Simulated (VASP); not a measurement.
# Gap, carriers and strain in TlCl, part 7 of 8

Aim: the gap of TlCl, the masses at its band edges and their response to strain. The start is a computed cell from the Materials Project.

VASP 6.6.1, plane waves and PAW; the level of theory is named at each step.

So far, least gap on mesh and path (eV): step 3 (bands on a dense mesh, LDA) 2.14; step 5 (bands with spin-orbit coupling, LDA, spin-orbit coupling) 1.99; step 8 (bands on the mesh of the strain series, LDA) 2.14; step 10 (bands of the strained cell, strain hydrostatic -0.5 %, LDA) 2.09; step 14 (bands of the strained cell, strain along x -0.5 %, LDA) 2.13.

## (16) Bands of the strained cell, strain along x 0.5 %

Level of this step: LDA; plane waves and PAW (Tl_d, Cl) (VASP).

INCAR

```
SYSTEM = TlCl
PREC = Accurate
ENCUT = 400
EDIFF = 1E-06
NELM = 100
ISMEAR = 0
SIGMA = 0.02
LREAL = .FALSE.
ALGO = Normal
GGA = CA
NBANDS = 22
LORBIT = 11
LWAVE = .FALSE.
LCHARG = .FALSE.
KPAR = 4
ISIF = 2
```

POSCAR

```
TlCl
1.0
    0.0000000000      3.2195510000      3.2195510000
    3.2356487550      0.0000000000      3.2195510000
    3.2356487550      3.2195510000      0.0000000000
Tl Cl
1 1
Direct
    0.0000000000      0.0000000000      0.0000000000
    0.5000000000      0.5000000000      0.5000000000
```

KPOINTS

```
Automatic mesh
0
Gamma
8 8 8
0 0 0
```

KPOINTS_OPT

```
Line mode
16
Line-mode
Reciprocal
  0.00000000   0.00000000   0.00000000 GAMMA
 -0.50000000  -0.50000000   0.00000000 X

 -0.50000000  -0.50000000   0.00000000 X
 -0.74751863  -0.50000000  -0.24751863 Y

 -0.74751863  -0.50000000  -0.24751863 Y
 -0.74751863  -0.37375931  -0.37375931 S

 -0.74751863  -0.37375931  -0.37375931 S
  0.00000000   0.00000000   0.00000000 GAMMA

  0.00000000   0.00000000   0.00000000 GAMMA
  0.00000000   0.50000000   0.50000000 Z

  0.00000000   0.50000000   0.50000000 Z
 -0.25248137   0.37375931   0.37375931 S1

 -0.25248137   0.37375931   0.37375931 S1
 -0.50000000   0.00000000   0.00000000 N

 -0.50000000   0.00000000   0.00000000 N
 -0.50000000  -0.25000000   0.25000000 P

 -0.50000000  -0.25000000   0.25000000 P
 -0.25248137   0.24751863   0.50000000 Y1

 -0.25248137   0.24751863   0.50000000 Y1
  0.00000000   0.50000000   0.50000000 Z

 -0.50000000  -0.50000000   0.00000000 X
 -0.50000000  -0.25000000   0.25000000 P
```

PAW data sets: Tl_d and Cl (LDA family, release 64).

Run with:

```
$ mpirun -np 4 vasp_std
```

The log of the run:

```text
[... set-up lines as in an earlier step ...]
 entering main loop
       N       E                     dE             d eps       ncg     rms          rms(c)
DAV:   1     0.853805536023E+02    0.85381E+02   -0.81822E+03  2756   0.627E+02
DAV:   2    -0.360248550686E+01   -0.88983E+02   -0.86116E+02  3100   0.173E+02
DAV:   3    -0.721260091573E+01   -0.36101E+01   -0.35956E+01  3212   0.295E+01
DAV:   4    -0.724066089525E+01   -0.28060E-01   -0.28057E-01  3028   0.308E+00
[...]
DAV:  10    -0.688894743563E+01    0.70626E-04   -0.60504E-04  3072   0.970E-02    0.142E-02
DAV:  11    -0.688894717229E+01    0.26334E-06   -0.39322E-05  3268   0.242E-02    0.268E-02
DAV:  12    -0.688894699079E+01    0.18150E-06   -0.27160E-06  3008   0.729E-03
   1 F= -.68889470E+01 E0= -.68889470E+01  d E =-.658189E-35
 Start KPOINTS_OPT (optional k-point list driver)
k-point batch [1-59\176]
       N       E                     dE             ncg
DAV:   1    -0.167806286605E+04   -0.28743E+05     2764
DAV:   2    -0.683973319247E+04   -0.51617E+04     3156
DAV:   3    -0.703315615194E+04   -0.19342E+03     3246
DAV:   4    -0.703469137149E+04   -0.15352E+01     2962
DAV:   5    -0.703471470273E+04   -0.23331E-01     3380
DAV:   6    -0.703471517258E+04   -0.46985E-03     3040
DAV:   7    -0.703471518450E+04   -0.11922E-04     3432
DAV:   8    -0.703471518477E+04   -0.27038E-06     2176
[...]
k-point batch [119-176\176]
       N       E                     dE             ncg
DAV:   1    -0.129796299473E+04   -0.34427E+05     2712
DAV:   2    -0.619094985749E+04   -0.48930E+04     3116
DAV:   3    -0.636560917000E+04   -0.17466E+03     3242
DAV:   4    -0.636696922947E+04   -0.13601E+01     2924
DAV:   5    -0.636698995163E+04   -0.20722E-01     3354
DAV:   6    -0.636699036673E+04   -0.41510E-03     3020
DAV:   7    -0.636699037690E+04   -0.10171E-04     3426
DAV:   8    -0.636699037714E+04   -0.24455E-06     2116
```

It took 31 s on 4 MPI ranks of Intel Xeon 6975P-C (Granite Rapids), shared host; peak memory 0.86 GiB.

OUTCAR, selected parts (step 16):

```text
  Total       -1.1429520     -1.0909779     -1.0909779      0.0000000      0.0000000     -0.0000000
  in kB      -27.2996186    -26.0582073    -26.0582073      0.0000000      0.0000000     -0.0000000
  external PRESSURE =     -26.4720110 kB  Pullay stress =       0.0000000 kB

 POSITION                                       TOTAL-FORCE (eV/Angst)
 -----------------------------------------------------------------------------------
      0.00000      0.00000      0.00000         0.000000      0.000000      0.000000
      3.23565      3.21955      3.21955         0.000000      0.000000      0.000000
 -----------------------------------------------------------------------------------
    total drift:                                0.000000      0.000000      0.000000

  FREE ENERGIE OF THE ION-ELECTRON SYSTEM (eV)
  ---------------------------------------------------
  free  energy   TOTEN  =        -6.8889469908 eV

  energy  without entropy=       -6.8889469908  energy(sigma->0) =       -6.88894699

[... 2 parts as in an earlier step ...]

[... 1 further part left out ...]
[key lines of the parts left out:]
E-fermi :   1.4560
```

The electronic bands at the labelled points (eV, zero at the valence-band top; v1 is the highest filled band, c1 the lowest empty one):

```csv
point,v4,v3,v2,v1,c1,c2,c3,c4
Γ,-4.13,-1.81,-1.81,-1.80,6.68,6.75,6.75,8.72
X,-3.62,-3.08,-2.29,-2.27,4.82,6.01,6.06,6.22
Y,-4.22,-2.69,-2.67,-0.91,4.20,4.81,4.85,9.54
S,-4.31,-2.84,-2.03,-1.33,4.15,4.74,5.40,8.01
Γ,-4.13,-1.81,-1.81,-1.80,6.68,6.75,6.75,8.72
Z,-3.62,-3.07,-2.28,-2.28,4.77,6.06,6.06,6.24
S1,-4.31,-2.84,-2.03,-1.33,4.15,4.74,5.40,8.01
N,-5.08,-1.64,-1.63,0.00,2.16,4.57,4.60,9.06
P,-4.20,-2.69,-2.69,-0.94,4.19,4.86,4.86,9.55
Y1,-4.22,-2.69,-2.67,-0.91,4.20,4.81,4.85,9.54
Z,-3.62,-3.07,-2.28,-2.28,4.77,6.06,6.06,6.24
jump to X,-3.62,-3.08,-2.29,-2.27,4.82,6.01,6.06,6.22
P,-4.20,-2.69,-2.69,-0.94,4.19,4.86,4.86,9.55
```

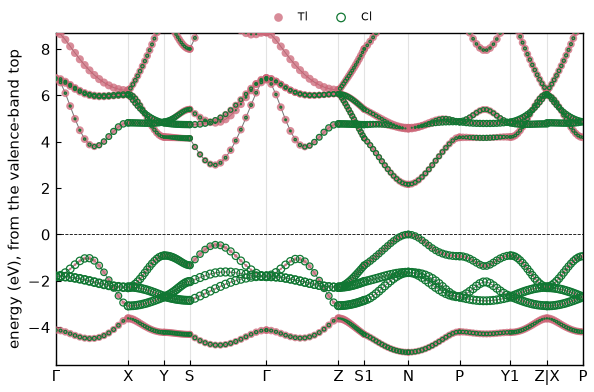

Electronic bands along the path; dots are coloured as in the legend, and their area grows with the weight.

For the least gap on mesh and path, step 8 gave 2.14 eV; this run, with strain along x 0.5 %, gives 2.16 eV.

## (17) Deformation of the gap

This step: gap under strain, LDA; plane waves and PAW (VASP 6.6.1).

The slopes are differences of the gaps above.

Derived from the runs above.

Linear strain along the axis, or along all three; slopes differ where strain splits an edge or moves it to another point. Gap under strain:

```csv
strain,gap at -0.5 % (eV),gap unstrained (eV),gap at +0.5 % (eV),slope under compression (eV per unit strain),slope under tension (eV per unit strain)
hydrostatic,2.091,2.143,2.193,10.4,9.96
along x,2.126,2.143,2.16,3.48,3.3
```

## (18) Orbitals for bands with HSE06

This step: PBE; plane waves and PAW (Tl_d, Cl) (VASP 6.6.1).

The hybrid starts from PBE orbitals, which saves many expensive cycles.

INCAR

```
SYSTEM = TlCl
PREC = Accurate
ENCUT = 400
EDIFF = 1E-05
NELM = 100
ISMEAR = 0
SIGMA = 0.02
LREAL = .FALSE.
ALGO = Normal
GGA = PE
NBANDS = 16
LORBIT = 11
LWAVE = .TRUE.
LCHARG = .FALSE.
KPAR = 4
```

POSCAR

```
TlCl
1.0
    0.0000000000      3.2195510000      3.2195510000
    3.2195510000      0.0000000000      3.2195510000
    3.2195510000      3.2195510000      0.0000000000
Tl Cl
1 1
Direct
    0.0000000000      0.0000000000      0.0000000000
    0.5000000000      0.5000000000      0.5000000000
```

KPOINTS

```
Automatic mesh
0
Gamma
4 4 4
0 0 0
```

Run with:

```
$ mpirun -np 4 vasp_std
```

The log of the run:

```text
[banner, memory and clock lines left out]
running    4 mpi-ranks, on    1 nodes
 distrk:  each k-point on    1 cores,    4 groups
 distr:  one band on    1 cores,    1 groups

 POSCAR found type information on POSCAR TlCl
 POSCAR found :  2 types and       2 ions
|                                                                             |
|               ----> ADVICE to this user running VASP <----                  |
|                                                                             |
|     You enforced a specific xc type in the INCAR file but a different       |
|     [... a line on the potential file left out ...]
|     I HOPE YOU KNOW WHAT YOU ARE DOING!                                     |
|                                                                             |

 LDA part: xc-table for (Slater+PW92), standard interpolation
 POSCAR, INCAR and KPOINTS ok, starting setup
 FFT: planning ... GRIDC
 FFT: planning ... GRID_SOFT
 FFT: planning ... GRID
 WAVECAR not read
 entering main loop
       N       E                     dE             d eps       ncg     rms          rms(c)
DAV:   1     0.817206730534E+02    0.81721E+02   -0.87240E+03   288   0.865E+02
DAV:   2    -0.354353770451E+01   -0.85264E+02   -0.83696E+02   320   0.210E+02
DAV:   3    -0.650039590359E+01   -0.29569E+01   -0.29522E+01   312   0.353E+01
DAV:   4    -0.651953136638E+01   -0.19135E-01   -0.19135E-01   360   0.337E+00
DAV:   5    -0.651983015612E+01   -0.29879E-03   -0.29879E-03   320   0.382E-01    0.390E+00
DAV:   6    -0.611504235484E+01    0.40479E+00   -0.84684E-01   288   0.416E+00    0.281E+00
DAV:   7    -0.609313174101E+01    0.21911E-01   -0.19191E-01   312   0.203E+00    0.155E+00
DAV:   8    -0.609735774533E+01   -0.42260E-02   -0.26856E-02   280   0.105E+00    0.237E-01
DAV:   9    -0.609722530096E+01    0.13244E-03   -0.11594E-02   320   0.471E-01    0.106E-01
DAV:  10    -0.609727898962E+01   -0.53689E-04   -0.35446E-03   320   0.275E-01    0.435E-02
DAV:  11    -0.609726071360E+01    0.18276E-04   -0.56770E-04   328   0.117E-01    0.116E-02
DAV:  12    -0.609726704954E+01   -0.63359E-05   -0.41926E-05   320   0.353E-02
   1 F= -.60972670E+01 E0= -.60972670E+01  d E =-.200581E-24
 writing wavefunctions
```

Wall time 3.4 s (4 MPI ranks); peak memory 0.61 GiB; 9.5 s of CPU time.

OUTCAR, selected parts (step 18):

```text
   k-points           NKPTS =      8   k-points in BZ     NKDIM =      8   number of bands    NBANDS=     16

   NELECT =      20.0000    total number of electrons

 E-fermi :   1.7803

 k-point     1 :       0.0000    0.0000    0.0000
  band No.  band energies     occupation
    ...
      6      -8.1715      2.00000
      7      -2.3576      2.00000
      8      -0.1909      2.00000
      9      -0.1909      2.00000
     10      -0.1909      2.00000
     11       8.5524      0.00000
     12       8.5524      0.00000
     13       8.5524      0.00000
     14      10.5975      0.00000
     15      10.5975      0.00000
    ...

  Total        0.3058885      0.3058885      0.3058885     -0.0000000     -0.0000000     -0.0000000
  in kB        7.3427343      7.3427343      7.3427343     -0.0000000     -0.0000000     -0.0000000
  external PRESSURE =       7.3427343 kB  Pullay stress =       0.0000000 kB

  FREE ENERGIE OF THE ION-ELECTRON SYSTEM (eV)
  ---------------------------------------------------
  free  energy   TOTEN  =        -6.0972670495 eV

  energy  without entropy=       -6.0972670495  energy(sigma->0) =       -6.09726705

[... 7 parts as in an earlier step ...]

[... 10 further parts left out ...]
```

The PAW data sets were made with LDA, a small mismatch for this functional.

A gap read on the k-mesh alone can miss the band edges.

This step gave:

```yaml
bands: 16
irreducible_k_points: 8
symmetry_operations: 48
free_energy_toten: -6.097 eV
fermi_energy: 1.780 eV
pressure: 0.7343 GPa
gap_on_the_k_mesh: 2.426 eV
least_direct_gap_on_the_k_mesh: 2.426 eV
```

At this level the gap is 2.43 eV on the k-mesh of the self-consistent run, which can miss the band edges.

(Continued in part 8 of 8.)

[Lines on the potential files, build, host, timing and source positions are cut from VASP's logs without a mark.]

[Logs are printed without paths, hosts, clocks, repeated set-up lines and the standing remarks that a program may print on its own settings, such as how far it seeks lower states.]

[Hosts, paths, dates, database ids (printed as entryN), source tags and the programs' standing remarks are cut or masked in the printed files.]

[In band tables of VASP the shares of atoms and orbitals are scaled to a sum of 1 inside the atoms' spheres.]
